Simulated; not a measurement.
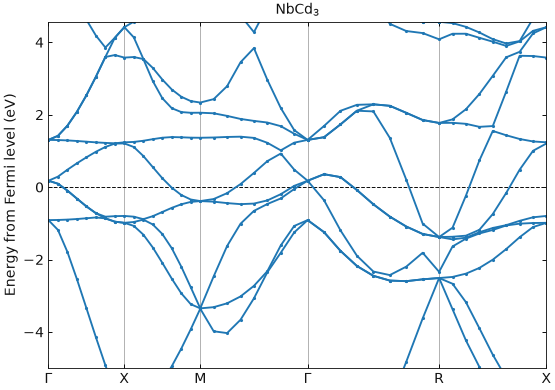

What does this figure show?

Band structure of NbCd3, space group Pm-3m (No. 221), 4 atoms in the cell (cubic a = 4.215 Å). r2SCAN, all-electron LAPW, no spin polarisation, no spin-orbit coupling, 6×6×6 k mesh, Fermi-Dirac smearing of 0.05 eV. Energies are counted from the Fermi level.

A metal: 4 bands cross the Fermi level along this path. Bands cross the Fermi level on every line of the path. At R the nearest levels lie 1.38 eV below and 1.77 eV above the Fermi level.

The cell is at 5 GPa in this functional. Bands are joined in order of energy, so crossings between the computed points show as kinks or gaps.

Run time: the r2SCAN band structure behind this needed 47 s of wall time on 2 threads of Intel Xeon at 2.5 GHz (Skylake/Cascade Lake). Shared host; development build.
